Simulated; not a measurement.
## Formation energy and levels of the vacancy V_Sr in SrAl2S4 (Cccm)

Charge states of V_Sr in SrAl2S4 (Cccm), set against the band edges. Model: a cell of 56 host atoms with 1 Sr taken out.

Main program and level: unnamed code; place-levels on PBEsol runs: charge-transition levels and formation energies with image-charge correction and potential alignment at the atomic sites.

## (1) Set-up

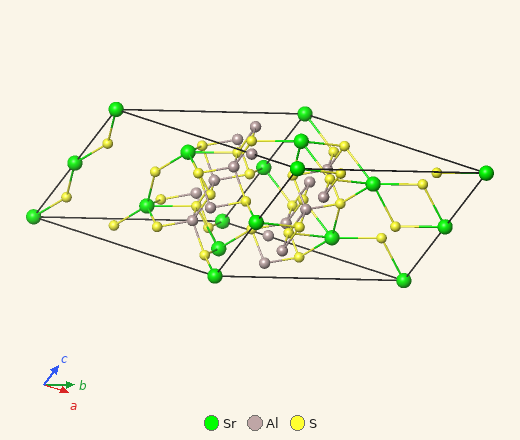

The cell as given, from a free direction (strontium green, aluminium light grey, sulfur yellow). Bonds to atoms that aren't drawn are left out. Some periodic images of atoms are drawn too.

The cell holds 55 atoms: 7 Sr, 16 Al and 32 S. Cell: a = 14.695 Å, b = 11.978 Å, c = 11.937 Å, α = 75.8°, β = 52.2°, γ = 52.0°. It derives from SrAl2S4 (space group Cccm). Nearest the centre at fractional (0.875, 0.375, 0.125): S30 at 3.07 Å, S26 at 3.07 Å, S34 at 3.07 Å, S37 at 3.07 Å, S46 at 3.11 Å, S42 at 3.11 Å, S43 at 3.11 Å, S44 at 3.11 Å.

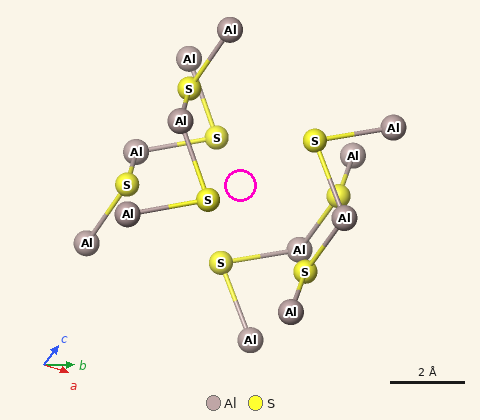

The atoms within 5 Å of the centre. A ring marks the centre wherever it is empty.

The host's dielectric constants go in as inputs: (5.15, 4.65, 4.64) for the electrons alone, (9.32, 8.46, 7.92) with the ions, from a response run on this crystal (DFPT, PBEsol) at that run's own cell.

The cell's shortest repeat is 11.8 Å.

## (2) The runs of each charge state

A transition level is the Fermi level at which two charge states cost the same, so each charge needs its own total energy, at its own relaxed structure.

Random displacements of about 0.05 Å break the site symmetry at the start, so that the relaxation can reach a distorted minimum if there is one. Forces are taken at one point at (¼, ¼, ¼). The cell holds 2 electrons more than the neutral one, with a uniform background that keeps it neutral on the whole.

The sampling was tested on the host first: at the k-points planned (1x1x1 shifted 0.25 0.25 0.25) its energy lies 0.001 eV an atom from the dense-mesh value, under the bound of 0.02 eV set for this test; that bounds the host's error, not the defect's.

One of the inputs; charge, spin and start change from state to state.

Input file qm2.relax/input.yaml:

```yaml
crystal:
  lattice:
    - [0.0, 10.36681709, 10.41477452]
    - [5.91708563, 0.0, 10.41477452]
    - [5.91708563, 10.36681709, 0.0]
  atoms:
    - { symbol: Sr, position: [0.375, 0.875, 0.125] }
    - { symbol: Sr, position: [0.375, 0.875, 0.625] }
    - { symbol: Sr, position: [0.875, 0.375, 0.125] }
[... 5 atom lines left out ...]
    - { symbol: Al, position: [0.11860939, 0.88139061, 0.11981368] }
[... 1 atom line left out ...]
    - { symbol: Al, position: [0.61860939, 0.38139061, 0.11981368] }
    - { symbol: Al, position: [0.61860939, 0.38139061, 0.61981368] }
    - { symbol: Al, position: [0.38139061, 0.61860939, 0.38018632] }
[... 1 atom line left out ...]
    - { symbol: Al, position: [0.88139061, 0.11860939, 0.38018632] }
    - { symbol: Al, position: [0.88139061, 0.11860939, 0.88018632] }
[... 1 atom line left out ...]
    - { symbol: Al, position: [0.36981368, 0.13018632, 0.86860939] }
    - { symbol: Al, position: [0.86981368, 0.63018632, 0.36860939] }
    - { symbol: Al, position: [0.86981368, 0.63018632, 0.86860939] }
    - { symbol: Al, position: [0.13018632, 0.36981368, 0.13139061] }
    - { symbol: Al, position: [0.13018632, 0.36981368, 0.63139061] }
    - { symbol: Al, position: [0.63018632, 0.86981368, 0.13139061] }
[... 3 atom lines left out ...]
    - { symbol: S, position: [0.82363615, 0.17636385, 0.09106717] }
[... 3 atom lines left out ...]
    - { symbol: S, position: [0.67636385, 0.32363615, 0.40893283] }
[... 3 atom lines left out ...]
    - { symbol: S, position: [0.84106717, 0.65893283, 0.07363615] }
[... 2 atom lines left out ...]
    - { symbol: S, position: [0.15893283, 0.34106717, 0.92636385] }
[... 4 atom lines left out ...]
    - { symbol: S, position: [0.91743096, 0.41743096, 0.33256904] }
    - { symbol: S, position: [0.91743096, 0.41743096, 0.83256904] }
    - { symbol: S, position: [0.08256904, 0.08256904, 0.16743096] }
[... 1 atom line left out ...]
    - { symbol: S, position: [0.58256904, 0.58256904, 0.16743096] }
[... 8 atom lines left out ...]
    - { symbol: S, position: [0.91743096, 0.91743096, 0.83256904] }
  supercell: [1, 1, 1]
  defects: [{ vacancy: 2 }]
total_charge: -2
basis:
  ecutwfc: 420
  xc_grid: 2
hamiltonian:
  xc: pbesol
kpoints:
  mp_grid: { grid: [1, 1, 1], shift: [0.25, 0.25, 0.25] }
scf:
  occupations: { method: fixed }
  max_iter: 100
output:
  forces: true
  charged_corrections: { epsilon: [5.15, 4.65, 4.64], static_epsilon: [9.32, 8.46, 7.92] }
relax:
  f_tol: 0.02
  max_steps: 80
  random_displacement: { amplitude: 0.05, seed: 7221 }
checkpoint:
  write: "../qm2.relax.run"
  compress: false
  write_wavefunctions: true
  write_every: 100000
```

Command:

```bash
$ dft run input.yaml --threads 4 --pin off --max-ram 7536MiB --backend cpu --events-out ev --progress --plain --runs-dir out
```

The relaxed structure is kept and the sampling changed to a 2×2×2 shifted mesh.

The run of this state that the levels use, under PBEsol:

Input file qm2.point/input.yaml:

```yaml
crystal:
  checkpoint: "../qm2.relax.run"
  host: checkpoint
total_charge: -2
basis:
  ecutwfc: 420
  xc_grid: 2
hamiltonian:
  xc: pbesol
kpoints:
  mp_grid: { grid: [2, 2, 2], shift: [0.5, 0.5, 0.5] }
scf:
  occupations: { method: fermi_dirac, width: 0.01 }
  max_iter: 100
output:
  forces: true
  eigenvalues: true
  charged_corrections:
    epsilon: [5.15, 4.65, 4.64]
    static_epsilon: [9.32, 8.46, 7.92]
    defect_position: [0.875, 0.375, 0.125]
  eigenstates: { localisation: true }
  populations: true
  band_densities: [{ bands: [v1, v1] }, { bands: [c1, c1] }]
  write_density: true
  write_potential: true
  volumetric_format: npy
checkpoint:
  read: "../qm2.relax.run"
  write: "../qm2.point.run"
  compress: false
  write_wavefunctions: false
  write_every: 100000
```

Relaxations under PBEsol at one point at (¼, ¼, ¼); times on 4 threads of Arm Neoverse V1, shared host:

```
charge  moment (μB)  occupations    outcome  steps  largest displacement against the far atoms (Å)     time
    −2            0        fixed  converged      5                                            0.11     55 s
    −1            1        fixed  converged      5                                            0.11  2.7 min
     0            0        fixed  converged      7                                            0.13  1.7 min
     0            2        fixed  converged      6                                            0.12  3.1 min
    +1            1        fixed  converged      5                                            0.15  3.7 min
    +1            3        fixed  converged      5                                            0.13  2.8 min
```

Single points under PBEsol at a 2×2×2 shifted mesh; times on 4 threads of Arm Neoverse V1, shared host:

```
charge  moment (μB)  occupations    outcome     time
    −2            0  fermi-dirac  converged     88 s
    −1            1  fermi-dirac  converged  3.2 min
     0            0  fermi-dirac  converged     92 s
     0            2  fermi-dirac  converged  3.8 min
    +1            1  fermi-dirac  converged  4.1 min
    +1            3  fermi-dirac  converged  3.1 min
```

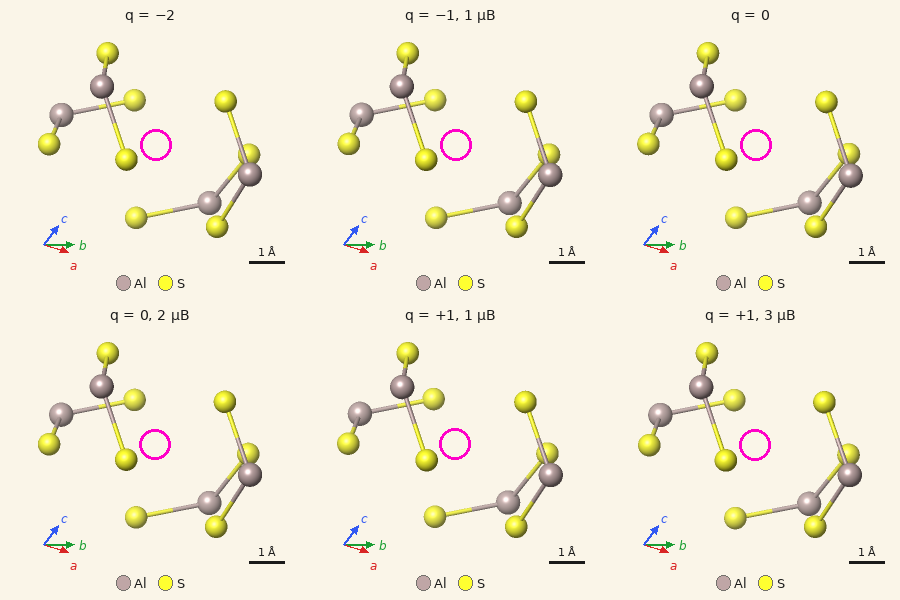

The structures near the centre after relaxation with PBEsol, by charge. A ring marks the centre wherever it is empty.

Distances (Å) from the ideal centre to the nearest atoms after relaxation with PBEsol:

```
charge  moment (μB)      1.      2.      3.      4.      5.      6.
    −2            0  S 3.10  S 3.10  S 3.11  S 3.12  S 3.17  S 3.17
    −1            1  S 3.09  S 3.09  S 3.11  S 3.11  S 3.15  S 3.16
     0            0  S 3.07  S 3.08  S 3.10  S 3.13  S 3.14  S 3.14
     0            2  S 3.10  S 3.10  S 3.10  S 3.10  S 3.14  S 3.14
    +1            1  S 3.07  S 3.08  S 3.11  S 3.11  S 3.12  S 3.12
    +1            3  S 3.07  S 3.08  S 3.10  S 3.11  S 3.11  S 3.12
```

(Part 1 of 2 ends here.)

[Logs are printed without paths, hosts, clocks, repeated set-up lines and the standing remarks that a program may print on its own settings, such as how far it seeks lower states.]

[Hosts, paths, dates, database ids (printed as entryN), source tags and the programs' standing remarks are cut or masked in the printed files.]

[Where a table of states has a column of steps, it counts the stored structures, which are thinned; the runs took as many ionic steps or more.]

[A defect's name tells the site on which it was built; relaxed atoms can leave that site.]

[For some hosts the program warned that the k-mesh of the response run may be too coarse for force constants and the static dielectric constant; such warnings are not shown here.]
